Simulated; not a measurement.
**Cost against accuracy in the optics of CdI2 (model structure)**

How far do the settings move the optical read-outs of CdI2 (model structure)? The structure is a model built here, which may or may not match a known phase.

Method: DFT, PBE, plane-wave PAW, default files, scalar-relativistic, independent-particle optical response without local fields.

## Step 1: Starting point

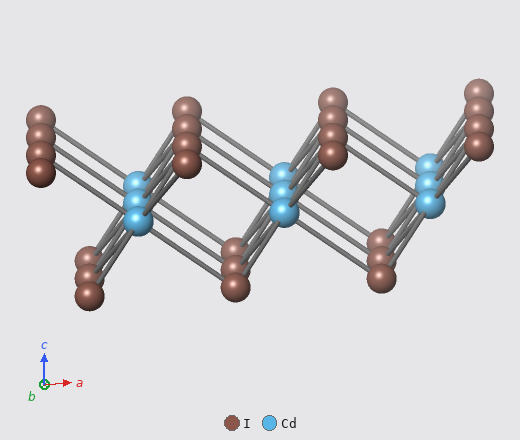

The starting structure, seen nearly edge on (iodine brown, cadmium blue). 3×3×1 cells are drawn. Bonds to atoms that aren't drawn are left out. Some periodic images of atoms are drawn too.

The cell holds 3 atoms: 2 I and 1 Cd. Its edges and angles: a = 4.302 Å, b = 4.302 Å, c = 30.578 Å, α = 90.0°, β = 90.0°, γ = 60.0°. All Br replaced by I in a single layer of CdBr2. Vacuum lies along c. The height across the vacuum is the one that the program set for its solve, not the one typed.

## Step 2: Relaxation

Spectra hang on bond lengths, so the cell is first brought to its minimum.

This step: DFT, PBE, plane-wave PAW, default files, scalar-relativistic, relaxation.

The input, input.yaml:

```yaml
crystal:
  lattice:
    - [4.30179688, 0.0, 0.0]
    - [2.15089844, 3.72546537, 0.0]
    - [0.0, 0.0, 19.11166667]
  atoms:
    - { symbol: I, position: [0.0, 0.0, 0.58865788] }
    - { symbol: I, position: [0.33333333, 0.33333333, 0.41134212] }
    - { symbol: Cd, position: [0.66666667, 0.66666667, 0.5] }
  periodic: [true, true, false]
kpoints:
  mp_grid: { grid: [7, 7, 1] }
scf:
  occupations: { method: fermi_dirac, width: 0.05 }
hamiltonian:
  xc: pbe
  pseudopotentials: { kind: paw }
output:
  forces: true
  stress: true
relax:
  f_tol: 0.02
  max_steps: 50
  cell: {}
```

Launch:

```bash
$ dft run input.yaml --threads 4 --pin off --max-ram 8192MiB --backend cpu --events-out ev --progress --plain --runs-dir out
```

Numbers of over 12 decimals in the logs are rounded to 6 here.

The program printed:

```text
[...]
F+E_penalty+E_count = -23282.03936341 eV   max|allowed force component| = 2.642e-3 eV/Å   (the final SCF, on the basis selected at the relaxed cell)
  cell:  # Å, volume = 495.9724 Å³
    - [4.327746, 0, 0]
    - [2.163873, 3.747938, 0]
    - [0, 0, 30.577599]
  atoms:
    - { symbol: I, position: [0, 0, 0.368722] }
    - { symbol: I, position: [0.333333, 0.333333, 0.256300] }
    - { symbol: Cd, position: [0.666667, 0.666667, 0.312511] }
[key lines of the parts left out:]
SCF converged after 7 iterations
Free energy (F): -23282.039363 eV
Fermi energy:    -5.119917 eV
P = ½ c Tr σ = 0.0079 N/m
```

Elapsed: 11 s, on 4 threads of Intel Xeon 6975P-C (Granite Rapids), shared host; peak memory 0.9 GiB.

With the open boundary the program solves in a cell lengthened to 30.6 Å along the normal; volumes below are of that cell.

The steps of the relaxation:

| step | energy less that of the first step (eV) | largest force component (eV/Å) | volume (Å³) |
| --- | --- | --- | --- |
| 1 | 0.0000 | 0.1705 | 490.04 |
| 2 | -0.0043 | 0.0986 | 491.07 |
| 3 | -0.0069 | 0.0051 | 492.84 |
| 4 | -0.0071 | 0.0047 | 494.39 |
| 5 | -0.0071 | 0.0027 | 495.97 |
| 6* | -0.0073 | 0.0026 | 495.97 |

Relaxation steps marked * repeat the geometry before them on a plane-wave basis chosen anew for their cell, so energy and pressure can jump there.

Forces are held to the 12 operations that the run works with; a distortion that breaks them can't arise in this run.

| cell as run | before | after | change |
| --- | --- | --- | --- |
| a (Å) | 4.302 | 4.328 | +0.6 % |
| b (Å) | 4.302 | 4.328 | +0.6 % |

The atoms that moved most (Å, along periodic axes as changes of fractional coordinates times the final cell, across vacuum about the mean position):

| atom | dx | dy | dz | length |
| --- | --- | --- | --- | --- |
| I1 | 0.000 | 0.000 | 0.024 | 0.024 |
| I2 | 0.000 | 0.000 | -0.024 | 0.024 |

The relaxed structure:

```xyz
3
Lattice="4.3277 0.0000 0.0000 2.1639 3.7479 0.0000 0.0000 0.0000 30.5776" Properties=species:S:1:pos:R:3
I     0.0000    0.0000   11.2746
I     2.1639    1.2493    7.8370
Cd    4.3277    2.4986    9.5558
```

The relaxation ends with a largest force component of 0.0026 eV/Å.

## Step 3: Spectrum

The spectrum is a sum over vertical transitions between filled and empty bands at the fixed density, so many empty bands are needed.

This step: DFT, PBE, plane-wave PAW, default files, scalar-relativistic, independent-particle optical response without local fields.

The input, input.yaml:

```yaml
crystal:
  lattice:
    - [4.327745604, 0.0, 0.0]
    - [2.163872802, 3.7479376342, 0.0]
    - [0.0, 0.0, 18.44]
  atoms:
    - { symbol: I, position: [0.0, 0.0, 0.593210603] }
    - { symbol: I, position: [0.3333333333, 0.3333333333, 0.406789397] }
    - { symbol: Cd, position: [0.6666666667, 0.6666666667, 0.5] }
kpoints:
  mp_grid: { grid: [7, 7, 1] }
scf:
  occupations: { method: fixed }
hamiltonian:
  xc: pbe
  pseudopotentials: { kind: paw }
output:
  optics:
    e_range: [0, 12]
    de: 0.05
    sigma: 0.15
    nscf_kmesh: { grid: [12, 12, 1] }
    bands: { spectra_wanted_up_to: 12 }
```

The program printed:

```text
[...]
Crystal: 3 atoms, lattice volume = 299.099 Å³
Basis set: ecut = 420 eV, 5899 PW (Γ)
Bands: 33, of which v1, the nominal top of the filled ones, is band 27 counted from 1 (26 counted from 0)
[...]
k-points: 8 of 49
[...]
SCF 1 converged in 9 iterations: F = -23282.039394 eV  dr2 = 8.40e-13
[...]
SCF converged after 9 iterations
Free energy (F): -23282.039394 eV
[...]
Fermi energy:    -1.941288 eV
[...]
(head of the table of spectra)
# eps_inf(xx yy zz) = 2.828277 2.828277 2.569168
# eps_inf_bands = all
# eps_inf_summed_bands(xx yy zz) = 2.770617 2.770617 2.511398
# eps_inf_completed(xx yy zz) = 2.828277 2.828277 2.569168
# k_sum = mesh_cells
# eps2_relative_error = 0.0011
# eps_inf_relative_error = 0.0039
# f_sum_n_eff(xx yy zz) = 19.953012 19.953012 19.903503 of n_electrons = 54.000000
# f_sum_n_eff_momentum_only(xx yy zz) = 14.448038 14.448038 14.365769
# n_bands = 67
# n_bands_set_by = photon_energy
# valid_up_to_ev = 17.008591
# evaluated_top_ev = 121.050000
# all_electron_strengths = true
# band_completion = completed
# lanczos_steps = 8
# wanted_up_to_ev = 12.000000
# change_inside_cells = 0.0004 (estimated)
```

Wall time 16 s (4 threads); peak memory 1.3 GiB.

Read-outs, printed or worked out from the files:

```
static polarisability along x                         : 2.683 Å
onset (0.5 % absorbance, or the direct gap if higher) : 2.877 eV
strongest absorbance peak                             : 5.353 eV
peak absorbance                                       : 19.59 %
least direct gap on the mesh                          : 2.661 eV
bands summed                                          : 67
spectra valid up to                                   : 17.01 eV
program's estimate of the k-sum error in Im epsilon   : 0.11 %
electrons in the f-sum                                : 19.95
```

The absorbance of the free sheet, E ∥ x or y has structure finer than the step of the table below, so its rows give means over 0.5 eV, whole bins alone (the curve runs from 0 to 12 eV). Peaks (eV: height): 3.95: 15.0, 5.35: 19.6, 6.65: 16.2, 7.25: 13.5, 8.20: 13.8.

Absorbance of the free sheet, E ∥ x or y against photon energy; means over each step:

| photon energy (eV) | absorbance of the free sheet, E ∥ x or y (%) |
| --- | --- |
| 2.0 | 0 |
| 2.5 | 0.0177 |
| 3.0 | 1.64 |
| 3.5 | 5.44 |
| 4.0 | 12.2 |
| 4.5 | 7.03 |
| 5.0 | 10.7 |
| 5.5 | 14.9 |
| 6.0 | 8.32 |
| 6.5 | 13.9 |
| 7.0 | 12.0 |
| 7.5 | 11.5 |
| 8.0 | 11.5 |
| 8.5 | 10.5 |
| 9.0 | 8.35 |
| 9.5 | 6.56 |
| 10.0 | 6.26 |
| 10.5 | 6.34 |
| 11.0 | 5.11 |
| 11.5 | 4.33 |

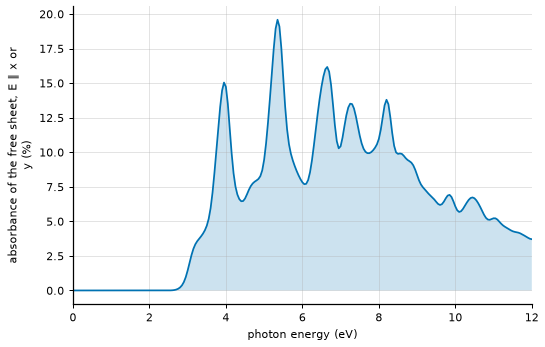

Absorbance of the free sheet, E ∥ x or y against photon energy.

## Step 4: Coarser mesh, 6×6×1

The spectrum is a sum over the zone, so the mesh is the first thing to converge.

Changes to input.yaml since step 3:

```diff
@@ -21,3 +21,3 @@
     sigma: 0.15
-    nscf_kmesh: { grid: [12, 12, 1] }
+    nscf_kmesh: { grid: [6, 6, 1] }
     bands: { spectra_wanted_up_to: 12 }
```

The program printed:

```text
[...]
Crystal: 3 atoms, lattice volume = 299.099 Å³
Basis set: ecut = 420 eV, 5899 PW (Γ)
Bands: 33, of which v1, the nominal top of the filled ones, is band 27 counted from 1 (26 counted from 0)
[...]
k-points: 8 of 49
[...]
SCF 1 converged in 9 iterations: F = -23282.039394 eV  dr2 = 8.40e-13
[...]
SCF converged after 9 iterations
Free energy (F): -23282.039394 eV
[...]
Fermi energy:    -1.941288 eV
[...]
(head of the table of spectra)
# eps_inf(xx yy zz) = 2.828671 2.828671 2.569214
# eps_inf_bands = all
# eps_inf_summed_bands(xx yy zz) = 2.770943 2.770943 2.511535
# eps_inf_completed(xx yy zz) = 2.828671 2.828671 2.569214
# k_sum = mesh_cells
# eps2_relative_error = 0.0015
# eps_inf_relative_error = 0.0040
# f_sum_n_eff(xx yy zz) = 19.969151 19.969151 19.910905 of n_electrons = 54.000000
# f_sum_n_eff_momentum_only(xx yy zz) = 14.448527 14.448527 14.367490
# n_bands = 67
# n_bands_set_by = photon_energy
# valid_up_to_ev = 17.008887
# evaluated_top_ev = 121.000000
# all_electron_strengths = true
# band_completion = completed
# lanczos_steps = 8
# wanted_up_to_ev = 12.000000
# change_inside_cells = 0.0006 (estimated)
```

It took 10 s on 4 threads; peak memory 1 GiB.

Read-outs, printed or worked out from the files:

```
program's estimate of the k-sum error in Im epsilon : 0.15 %
electrons in the f-sum                              : 19.97
```

The absorbance of the free sheet has structure finer than the step of the table below, so its rows give means over 0.5 eV, whole bins alone (the curve runs from 0 to 12 eV). Peaks (eV: height): base run 3.95: 15.0, 5.35: 19.6, 6.65: 16.2, 7.25: 13.5, 8.20: 13.8; coarser mesh, 6×6×1 3.95: 15.0, 5.35: 19.6, 6.65: 16.2, 7.25: 13.5, 8.20: 13.8.

The runs together. The absorbance of the free sheet by photon energy; means over each step:

| photon energy (eV) | base run (%) | coarser mesh, 6×6×1 (%) |
| --- | --- | --- |
| 2.0 | 0 | 0 |
| 2.5 | 0.0177 | 0.0177 |
| 3.0 | 1.64 | 1.64 |
| 3.5 | 5.44 | 5.44 |
| 4.0 | 12.2 | 12.2 |
| 4.5 | 7.03 | 7.03 |
| 5.0 | 10.7 | 10.7 |
| 5.5 | 14.9 | 14.9 |
| 6.0 | 8.32 | 8.32 |
| 6.5 | 13.9 | 13.9 |
| 7.0 | 12.0 | 12.0 |
| 7.5 | 11.5 | 11.5 |
| 8.0 | 11.5 | 11.5 |
| 8.5 | 10.5 | 10.5 |
| 9.0 | 8.35 | 8.35 |
| 9.5 | 6.56 | 6.56 |
| 10.0 | 6.26 | 6.26 |
| 10.5 | 6.34 | 6.35 |
| 11.0 | 5.11 | 5.12 |
| 11.5 | 4.33 | 4.34 |

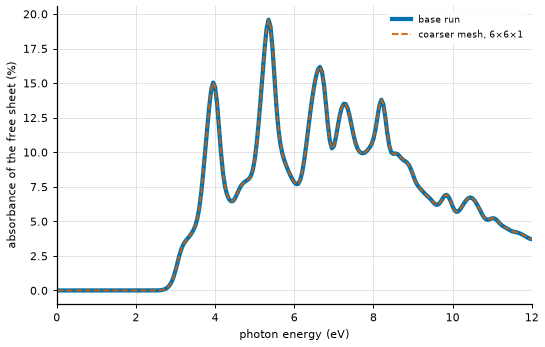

Absorbance of the free sheet against photon energy.

The static polarisability stays at 2.68 Å, the least direct gap stays at 2.66 eV, the onset stays at 2.88 eV and the strongest peak stays at 5.35 eV, in 63 % of the base run's time.

## Step 5: Functional LDA

The cell stays as it is, so only the potential changes with the functional.

This step: DFT, LDA, plane-wave PAW, default files, scalar-relativistic, independent-particle optical response without local fields.

Changes to input.yaml since step 4:

```diff
@@ -14,3 +14,3 @@
 hamiltonian:
-  xc: pbe
+  xc: lda
   pseudopotentials: { kind: paw }
@@ -21,3 +21,3 @@
     sigma: 0.15
-    nscf_kmesh: { grid: [6, 6, 1] }
+    nscf_kmesh: { grid: [12, 12, 1] }
     bands: { spectra_wanted_up_to: 12 }
```

The program printed:

```text
[...]
Crystal: 3 atoms, lattice volume = 299.099 Å³
Basis set: ecut = 420 eV, 5899 PW (Γ)
Bands: 33, of which v1, the nominal top of the filled ones, is band 27 counted from 1 (26 counted from 0)
[...]
k-points: 8 of 49
[...]
SCF 1 converged in 9 iterations: F = -22830.987361 eV  dr2 = 9.98e-12
[...]
SCF converged after 9 iterations
Free energy (F): -22830.987361 eV
[...]
Fermi energy:    -2.164316 eV
[...]
(head of the table of spectra)
# eps_inf(xx yy zz) = 2.951571 2.951571 2.632466
# eps_inf_bands = all
# eps_inf_summed_bands(xx yy zz) = 2.893730 2.893730 2.574476
# eps_inf_completed(xx yy zz) = 2.951571 2.951571 2.632466
# k_sum = mesh_cells
# eps2_relative_error = 0.0012
# eps_inf_relative_error = 0.0039
# f_sum_n_eff(xx yy zz) = 20.037760 20.037760 19.993333 of n_electrons = 54.000000
# f_sum_n_eff_momentum_only(xx yy zz) = 14.496665 14.496665 14.410628
# n_bands = 67
# n_bands_set_by = photon_energy
# valid_up_to_ev = 17.063697
# evaluated_top_ev = 120.850000
# all_electron_strengths = true
# band_completion = completed
# lanczos_steps = 8
# wanted_up_to_ev = 12.000000
# change_inside_cells = 0.0004 (estimated)
```

Wall time 20 s (4 threads); peak memory 1.3 GiB; 71 s of CPU time.

Numbers from this step:

```
static polarisability along x                         : 2.864 Å
onset (0.5 % absorbance, or the direct gap if higher) : 2.680 eV
strongest absorbance peak                             : 5.198 eV
peak absorbance                                       : 20.51 %
least direct gap on the mesh                          : 2.492 eV
spectra valid up to                                   : 17.06 eV
program's estimate of the k-sum error in Im epsilon   : 0.12 %
electrons in the f-sum                                : 20.04
```

The absorbance of the free sheet has structure finer than the step of the table below, so its rows give means over 0.5 eV, whole bins alone (the curve runs from 0 to 12 eV). Peaks (eV: height): base run 3.95: 15.0, 5.35: 19.6, 6.65: 16.2, 7.25: 13.5, 8.20: 13.8; functional LDA 3.80: 15.1, 5.20: 20.5, 6.55: 15.9, 7.15: 13.2, 8.15: 13.3.

The runs together. The absorbance of the free sheet by photon energy; means over each step:

| photon energy (eV) | base run (%) | functional LDA (%) |
| --- | --- | --- |
| 2.0 | 0 | 2.3e-5 |
| 2.5 | 0.0177 | 0.185 |
| 3.0 | 1.64 | 2.97 |
| 3.5 | 5.44 | 8.10 |
| 4.0 | 12.2 | 10.6 |
| 4.5 | 7.03 | 7.58 |
| 5.0 | 10.7 | 14.5 |
| 5.5 | 14.9 | 12.0 |
| 6.0 | 8.32 | 8.48 |
| 6.5 | 13.9 | 14.0 |
| 7.0 | 12.0 | 12.1 |
| 7.5 | 11.5 | 10.1 |
| 8.0 | 11.5 | 11.8 |
| 8.5 | 10.5 | 9.65 |
| 9.0 | 8.35 | 7.77 |
| 9.5 | 6.56 | 6.55 |
| 10.0 | 6.26 | 5.82 |
| 10.5 | 6.34 | 6.03 |
| 11.0 | 5.11 | 4.84 |
| 11.5 | 4.33 | 4.23 |

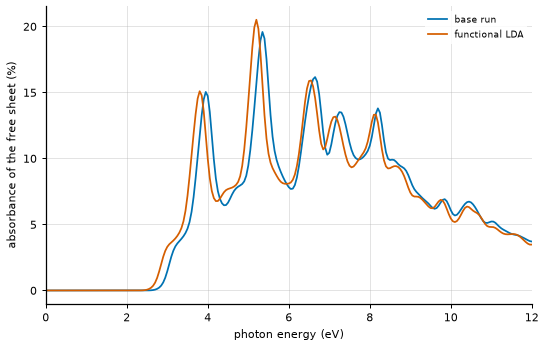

Absorbance of the free sheet, plotted against photon energy.

The static polarisability goes from 2.68 to 2.86 Å, the least direct gap goes from 2.66 to 2.49 eV, the onset goes from 2.88 to 2.68 eV and the strongest peak goes from 5.35 to 5.20 eV, at 1.3 times the base run's time.

## Step 6: Runs side by side

Times are for 4 threads of Intel Xeon 6975P-C (Granite Rapids), shared host. The series side by side:

| no. | run | static polarisability along x (Å) | onset (0.5 % absorbance, or the direct gap if higher) (eV) | least direct gap on the mesh (eV) | strongest absorbance peak (eV) | time | memory (GiB) |
| --- | --- | --- | --- | --- | --- | --- | --- |
| 1 | spectrum | 2.683 | 2.877 | 2.661 | 5.353 | 16 s | 1.3 |
| 2 | coarser mesh, 6×6×1 | 2.683 | 2.877 | 2.661 | 5.353 | 10 s | 1.0 |
| 3 | functional LDA | 2.864 | 2.680 | 2.492 | 5.198 | 20 s | 1.3 |

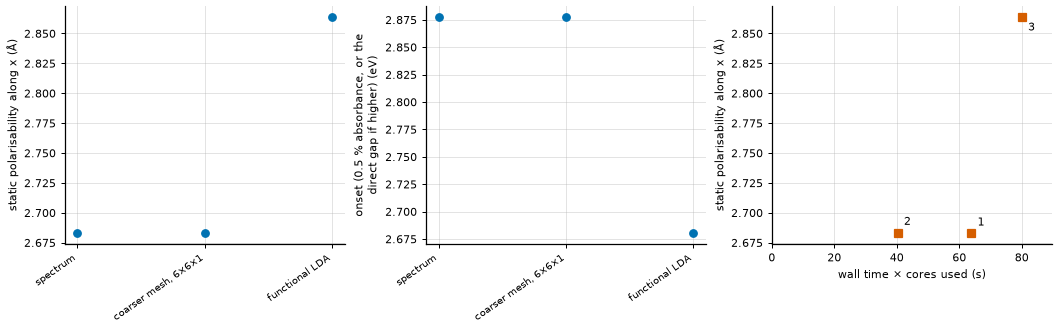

The series as plots; the last panel sets the first result against cost, with the runs numbered as in the table.

## Step 7: Summary of results

```json
{"static polarisability along x": "2.68 Å", "onset (0.5 % absorbance, or the direct gap if higher)": "2.88 eV", "strongest absorbance peak": "5.35 eV", "peak absorbance": "19.6 %"}
```

The static polarisability moves most in “functional LDA” (+7 %). It changes by under 1 % in “coarser mesh, 6×6×1”. In the base run the highest peak of the absorbance is 19.6 % of normally incident light, at 5.35 eV (E ∥ x, up to 12 eV). Across the runs of step 6 the static polarisability along x runs from 2.68 Å (spectrum) to 2.86 Å (functional LDA), while the wall time spans a factor of 2.0. Excitons and phonon-assisted transitions are missing, and so are local fields; PBE gaps are as a rule too small, which pulls the onset down and the polarisability up. In the base run ε includes the program's bounded estimate of what the bands above those summed add. Spin-orbit coupling is left out although heavy atoms are present. In the base run the cell is 18.4 Å high, and the in-plane polarisability is (ε − 1) times that height over 4π; a run in another cell uses its own height.

[Logs are printed without paths, hosts, clocks, repeated set-up lines and the standing remarks that a program may print on its own settings, such as how far it seeks lower states.]

[Hosts, paths, dates, database ids (printed as entryN), source tags and the programs' standing remarks are cut or masked in the printed files.]
